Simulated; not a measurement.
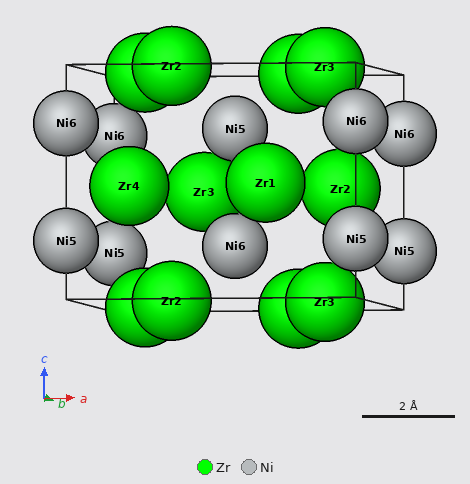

*The starting structure (spheres-only view of the cell 2 times as large as that of the calculation, set on its symmetry axes, seen at an oblique angle; atoms are numbered from 1 in the order of the input).*

Geometry relaxation of Zr$_{2}$Ni (part 1 of 2)

- system: Zr$_{2}$Ni (6 atoms in the cell)
- method: DFT, PBE, plane waves, PAW, no spin polarisation

The structure derives from an entry of the Crystallography Open Database. Figures and captions count atoms from 1; the log counts them from 0 in places.

## Input
```yaml
crystal:
  lattice:
    - [-3.1957791852, 3.1957791852, 2.559505168]
    - [3.1957791852, -3.1957791852, 2.559505168]
    - [3.1957791852, 3.1957791852, -2.559505168]
  atoms:
    - { symbol: Zr, position: [0.6619996708, 0.1619996708, 0.8239993416] }
    - { symbol: Zr, position: [0.1619996708, 0.3380003292, 0.5] }
    - { symbol: Zr, position: [0.3380003292, 0.8380003292, 0.1760006584] }
    - { symbol: Zr, position: [0.8380003292, 0.6619996708, 0.5] }
    - { symbol: Ni, position: [0.25, 0.25, 0.0] }
    - { symbol: Ni, position: [0.75, 0.75, 0.0] }
basis:
  ecutwfc: 420
kpoints:
  mp_grid: { grid: [4, 4, 4] }
hamiltonian:
  xc: pbe
scf:
  occupations: { method: fermi_dirac, width: 0.15 }
output:
  forces: true
  stress: true
  eigenvalues: true
relax:
  adjacent_minimum: "off"
  f_tol: 0.01
  max_steps: 30
  cell: { stress_tol: 0.1, fix: [volume] }
```

Hardware: 1 thread of Arm Neoverse V2, 24 GiB of memory available, shared host.

Run as:
```bash
dft run input.yaml --threads 1 --pin off --max-ram 2560MiB --backend cpu --events-out ev --progress --plain --runs-dir out
```

## The program's output
```
band count auto-derived: 52 (N_el = 84.0; filled up to band 42; 51 by the electrons, moments and atoms)
Engine: dft, aarch64-unknown-linux-gnu
Pseudopotentials: kind: paw
Pseudopotential: Zr, paw, valence charge 12, recommended cutoff 420 eV (normal), Zr.paw
Pseudopotential: Ni, paw, valence charge 18, recommended cutoff 420 eV (normal), Ni.paw
Functional definition: PBE
  parameter kappa = 0.804
  parameter beta = 0.06672455060314922
  exchange = pbe_x(kappa = kappa, mu = beta*pi^2/3)
  correlation = pbe_c(beta = beta)
Crystal: 6 atoms, lattice volume = 104.561 Å³
Basis set: ecut = 420 eV, 2041 PW (Γ), exchange–correlation on 72×72×72 points (8 copies of the dense FFT grid, shifted against one another)
Bands: 52, of which v1, the nominal top of the filled ones, is band 42 counted from 1 (41 counted from 0)
Symmetry: 16 space group operations
Space group: I4/mcm (ITA 140), of the structure as read, at distance tolerance 4.7e-5 Å
k-points: 13 of 64
Non-local potential: Zr, projectors of the file, l = 0: 3, l = 1: 2, l = 2: 2, l = 3: 2
Non-local potential: Ni, projectors of the file, l = 0: 3, l = 1: 2, l = 2: 3, l = 3: 1
PAW form: soft (Blöchl's): semilocal exchange-correlation on the pseudo side does not see the compensation charge
PAW one-centre angular grid: Zr, 590 points (default); XC on 64 Gauss nodes
PAW one-centre angular grid: Ni, 590 points (default); XC on 64 Gauss nodes
Initial density: superposition of atomic densities (neutral atoms: chi_scale 0, normalization atom), corrected by the library's trained network
Initial wavefunctions: pseudopotential atomic-orbital guess
Functional: x = pbe(κ = 0.804, μ = 0.2195149727645171), c = pbe(β = 0.06672455060314922)
SCF iter   1: F=—  HF=-28416.895609 eV  |F-HF|=—  |Δ(HF+E_count)|=         —  Δρ=4.29e-3  dr2=2.37e-2  ethr=1.77e-3  ⟨swp⟩=4.8  Hψ=2109  notcnv=0
preconditioner: auto → Kerker (q_TF=auto, 2.631 Å⁻¹)  [metal: Δε(μ)=0.033 eV  Ē_g=13.664 eV  σ=0.150 eV  W_gap=0.05  n_scr=34 (ndim 8)  ℏωp=28.1 eV  f_vac=0.000  D(μ)=6.63/eV (n_scr^D=70)]
SCF iter   2: F=—  HF=-28416.894859 eV  |F-HF|=—  |Δ(HF+E_count)|=   7.50e-4  Δρ=2.82e-3  dr2=1.15e-2  ethr=2.82e-5  ⟨swp⟩=2.1  Hψ=1030  notcnv=0
SCF iter   3: F=—  HF=-28416.893932 eV  |F-HF|=—  |Δ(HF+E_count)|=   9.26e-4  Δρ=1.15e-3  dr2=8.26e-4  ethr=1.36e-5  ⟨swp⟩=1.9  Hψ=721  notcnv=0
SCF iter   4: F=—  HF=-28416.893801 eV  |F-HF|=—  |Δ(HF+E_count)|=   1.31e-4  Δρ=2.49e-4  dr2=4.70e-5  ethr=9.83e-7  ⟨swp⟩=2.0  Hψ=898  notcnv=0
SCF iter   5: F=—  HF=-28416.893790 eV  |F-HF|=—  |Δ(HF+E_count)|=   1.13e-5  Δρ=1.28e-4  dr2=9.61e-6  ethr=5.59e-8  ⟨swp⟩=2.1  Hψ=1046  notcnv=0
SCF iter   6: F=—  HF=-28416.893789 eV  |F-HF|=—  |Δ(HF+E_count)|=   6.46e-7  Δρ=4.56e-5  dr2=1.38e-6  ethr=1.14e-8  ⟨swp⟩=1.0  Hψ=676  notcnv=0
SCF iter   7: F=-28416.893789 eV  HF=-28416.893789 eV  |F-HF|=7.71e-10  |Δ(HF+E_count)|=   1.19e-7  Δρ=2.00e-6  dr2=3.35e-9  ethr=1.19e-10  ⟨swp⟩=3.2  Hψ=2603  notcnv=0
SCF 1 converged in 7 iterations: F = -28416.893789 eV  dr2 = 3.35e-9
  greatest PAW one-centre occupation: 1.000 electrons in one spin orbital (limit 2), on the Ni atom at site 5 (counted from 0), in its partial waves of l = 1
relax step   1: F+E_penalty+E_count = -28416.89378893 eV  Δ(F+E_penalty+E_count) = +0.000e0 eV  max|allowed force component| = 3.457e-2 eV/Å  Δτ_max = 0.0000 Å  P = +8.267 GPa  Ω = 104.561 Å³  fix = [volume]  reactions: volume +8.267 GPa  (7 SCF iters, dr2 threshold 1.00e-7 eV, accepted)
Initial density: handed on by an earlier stage of this run
Initial wavefunctions: those handed on with the density
iter 1 solved again at ethr=1.20e-5 eV; its pass at ethr=3.10e-3 eV (dr2=1.01e-2 eV) is discarded
SCF iter   1: F=—  HF=-28416.893133 eV  |F-HF|=—  |Δ(HF+E_count)|=         —  Δρ=2.05e-3  dr2=1.01e-2  ethr=1.20e-5  ⟨swp⟩=1.8  Hψ=2257  notcnv=0
preconditioner: auto → Kerker (q_TF=auto, 2.631 Å⁻¹)  [metal: Δε(μ)=0.049 eV  Ē_g=13.660 eV  σ=0.150 eV  W_gap=0.08  n_scr=34 (ndim 8)  ℏωp=28.1 eV  f_vac=0.000  D(μ)=6.67/eV (n_scr^D=70)]
SCF iter   2: F=—  HF=-28416.892182 eV  |F-HF|=—  |Δ(HF+E_count)|=   9.51e-4  Δρ=1.14e-3  dr2=3.82e-3  ethr=1.20e-5  ⟨swp⟩=1.0  Hψ=676  notcnv=0
SCF iter   3: F=—  HF=-28416.891513 eV  |F-HF|=—  |Δ(HF+E_count)|=   6.69e-4  Δρ=2.62e-4  dr2=8.34e-5  ethr=4.55e-6  ⟨swp⟩=2.0  Hψ=795  notcnv=0
SCF iter   4: F=—  HF=-28416.891506 eV  |F-HF|=—  |Δ(HF+E_count)|=   6.83e-6  Δρ=6.22e-5  dr2=2.30e-6  ethr=9.93e-8  ⟨swp⟩=1.5  Hψ=812  notcnv=0
SCF iter   5: F=—  HF=-28416.891505 eV  |F-HF|=—  |Δ(HF+E_count)|=   1.54e-6  Δρ=1.05e-5  dr2=1.01e-7  ethr=2.74e-9  ⟨swp⟩=2.2  Hψ=1162  notcnv=0
SCF iter   6: F=-28416.891505 eV  HF=-28416.891505 eV  |F-HF|=3.89e-9  |Δ(HF+E_count)|=   1.80e-8  Δρ=2.78e-6  dr2=9.53e-9  ethr=9.83e-11  ⟨swp⟩=4.4  Hψ=2240  notcnv=0
SCF 2 converged in 6 iterations: F = -28416.891505 eV  dr2 = 9.53e-9
relax step   2: F+E_penalty+E_count = -28416.89150484 eV  Δ(F+E_penalty+E_count) = +2.284e-3 eV  max|allowed force component| = 9.778e-2 eV/Å  Δτ_max = 0.0149 Å  P = +8.127 GPa  Ω = 104.561 Å³  fix = [volume]  (6 SCF iters, dr2 threshold 8.26e-8 eV, rejected (line search))
iter 1 solved again at ethr=5.63e-6 eV; its pass at ethr=3.10e-3 eV (dr2=4.73e-3 eV) is discarded
SCF iter   1: F=—  HF=-28416.895203 eV  |F-HF|=—  |Δ(HF+E_count)|=         —  Δρ=1.35e-3  dr2=4.55e-3  ethr=5.63e-6  ⟨swp⟩=2.0  Hψ=2257  notcnv=0
preconditioner: auto → Kerker (q_TF=auto, 2.631 Å⁻¹)  [metal: Δε(μ)=0.018 eV  Ē_g=13.672 eV  σ=0.150 eV  W_gap=0.03  n_scr=34 (ndim 8)  ℏωp=28.1 eV  f_vac=0.000  D(μ)=6.68/eV (n_scr^D=70)]
SCF iter   2: F=—  HF=-28416.894747 eV  |F-HF|=—  |Δ(HF+E_count)|=   4.56e-4  Δρ=7.61e-4  dr2=1.74e-3  ethr=5.42e-6  ⟨swp⟩=1.0  Hψ=676  notcnv=0
SCF iter   3: F=—  HF=-28416.894427 eV  |F-HF|=—  |Δ(HF+E_count)|=   3.19e-4  Δρ=1.55e-4  dr2=3.04e-5  ethr=2.07e-6  ⟨swp⟩=2.0  Hψ=802  notcnv=0
SCF iter   4: F=—  HF=-28416.894418 eV  |F-HF|=—  |Δ(HF+E_count)|=   9.14e-6  Δρ=4.20e-5  dr2=1.04e-6  ethr=3.62e-8  ⟨swp⟩=1.8  Hψ=762  notcnv=0
SCF iter   5: F=—  HF=-28416.894416 eV  |F-HF|=—  |Δ(HF+E_count)|=   1.84e-6  Δρ=6.29e-6  dr2=4.24e-8  ethr=1.23e-9  ⟨swp⟩=2.2  Hψ=936  notcnv=0
SCF iter   6: F=—  HF=-28416.894416 eV  |F-HF|=—  |Δ(HF+E_count)|=   7.48e-9  Δρ=1.92e-6  dr2=4.21e-9  ethr=5.04e-11  ⟨swp⟩=2.0  Hψ=916  notcnv=0
SCF iter   7: F=—  HF=-28416.894416 eV  |F-HF|=—  |Δ(HF+E_count)|=  4.51e-10  Δρ=1.12e-6  dr2=9.97e-10  ethr=5.02e-12  ⟨swp⟩=2.0  Hψ=877  notcnv=0
SCF iter   8: F=-28416.894416 eV  HF=-28416.894416 eV  |F-HF|=7.28e-12  |Δ(HF+E_count)|=  5.09e-11  Δρ=1.73e-7  dr2=2.21e-11  ethr=1.00e-12  ⟨swp⟩=4.0  Hψ=2302  notcnv=0
SCF 3 converged in 8 iterations: F = -28416.894416 eV  dr2 = 2.21e-11
relax step   3: F+E_penalty+E_count = -28416.89441642 eV  Δ(F+E_penalty+E_count) = -6.275e-4 eV  max|allowed force component| = 1.163e-4 eV/Å  Δτ_max = 0.0043 Å  P = +8.216 GPa  Ω = 104.561 Å³  energy of the carried Pulay correction = +7.187e-18 eV  fix = [volume]  reactions: volume +8.216 GPa  (8 SCF iters, accepted)
Initial wavefunctions: pseudopotential atomic-orbital guess (no wavefunctions were taken with the density)
iter 1 solved again at ethr=3.16e-7 eV; its pass at ethr=3.10e-3 eV (dr2=2.65e-4 eV) is discarded
SCF iter   1: F=—  HF=-28416.894435 eV  |F-HF|=—  |Δ(HF+E_count)|=         —  Δρ=2.85e-6  dr2=1.06e-9  ethr=3.16e-7  ⟨swp⟩=3.0  Hψ=3601  notcnv=0
eigensolver tolerance schedule: the retry pair's looser diagonalisation over-reported the residual by 249787.69 of it (diagonalisation noise at an unbounded share of the residual, at the tolerance the schedule requests for it); recorded, not acted on — ethr = c·dr2/N_el stays at c = 1.0e-1
preconditioner: auto → Kerker (q_TF=auto, 2.631 Å⁻¹)  [metal: Δε(μ)=0.019 eV  Ē_g=13.669 eV  σ=0.150 eV  W_gap=0.03  n_scr=34 (ndim 8)  ℏωp=28.1 eV  f_vac=0.000  D(μ)=6.66/eV (n_scr^D=70)]
SCF iter   2: F=—  HF=-28416.894422 eV  |F-HF|=—  |Δ(HF+E_count)|=   1.33e-5  Δρ=1.58e-6  dr2=4.13e-10  ethr=1.26e-12  ⟨swp⟩=4.0  Hψ=2078  notcnv=0
iter 3 did not close the SCF: its close was put off for the readings that it lacked (scf_convergence_deferred on its scf_iter line)
SCF iter   3: F=-28416.894422 eV  HF=-28416.894422 eV  |F-HF|=5.46e-11  |Δ(HF+E_count)|=  8.84e-10  Δρ=4.57e-7  dr2=4.45e-11  ethr=1.00e-12  ⟨swp⟩=1.0  Hψ=676  notcnv=0
iter 4 did not close the SCF: its close was put off for the readings that it lacked (scf_convergence_deferred on its scf_iter line)
SCF iter   4: F=-28416.894422 eV  HF=-28416.894422 eV  |F-HF|=7.28e-12  |Δ(HF+E_count)|=  6.91e-11  Δρ=9.05e-8  dr2=2.06e-12  ethr=1.00e-12  ⟨swp⟩=1.0  Hψ=676  notcnv=0
iter 5 did not close the SCF: its close was put off for the readings that it lacked (scf_convergence_deferred on its scf_iter line)
SCF iter   5: F=-28416.894422 eV  HF=-28416.894422 eV  |F-HF|=3.64e-12  |Δ(HF+E_count)|=  3.64e-12  Δρ=1.67e-8  dr2=8.29e-14  ethr=1.00e-12  ⟨swp⟩=1.0  Hψ=676  notcnv=0
iter 6 did not close the SCF: its close was put off for the readings that it lacked (scf_convergence_deferred on its scf_iter line)
SCF iter   6: F=-28416.894422 eV  HF=-28416.894422 eV  |F-HF|=3.64e-12  |Δ(HF+E_count)|=    0.00e0  Δρ=5.95e-9  dr2=1.88e-14  ethr=1.00e-12  ⟨swp⟩=1.0  Hψ=676  notcnv=0
SCF iter   7: F=-28416.894422 eV  HF=-28416.894422 eV  |F-HF|=7.28e-12  |Δ(HF+E_count)|=  3.64e-12  Δρ=2.06e-9  dr2=1.49e-15  ethr=1.00e-12  ⟨swp⟩=1.5  Hψ=1412  notcnv=0
SCF 4 converged in 7 iterations: F = -28416.894422 eV  dr2 = 1.49e-15
relax step   4: F+E_penalty+E_count = -28416.89442155 eV  Δ(F+E_penalty+E_count) = -5.127e-6 eV  max|allowed force component| = 1.159e-4 eV/Å  Δτ_max = 0.0000 Å  P = +8.216 GPa  Ω = 104.561 Å³  fix = [volume]  reactions: volume +8.216 GPa  stress off target by 7.39e-2 GPa on what of the cell is left free  SCF on the basis re-selected at this cell (its energy is not comparable with the rows above)  (7 SCF iters)
```

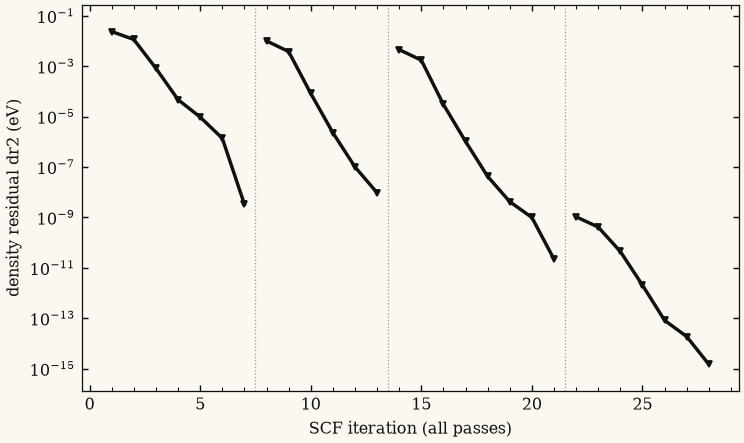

*Convergence of the self-consistent field: density residual dr2 against the SCF iteration. The dotted lines part the SCF passes of the relaxation: geometry steps, rejected trials and re-solves on a re-selected basis.*

The passes take 7, 6, 8 and 7 iterations.

Time and hardware: the PBE fixed-volume relaxation behind this (6 atoms in its input) took 21 s on one thread of Arm Neoverse V2. The machine was shared with other jobs. The program was a development build.
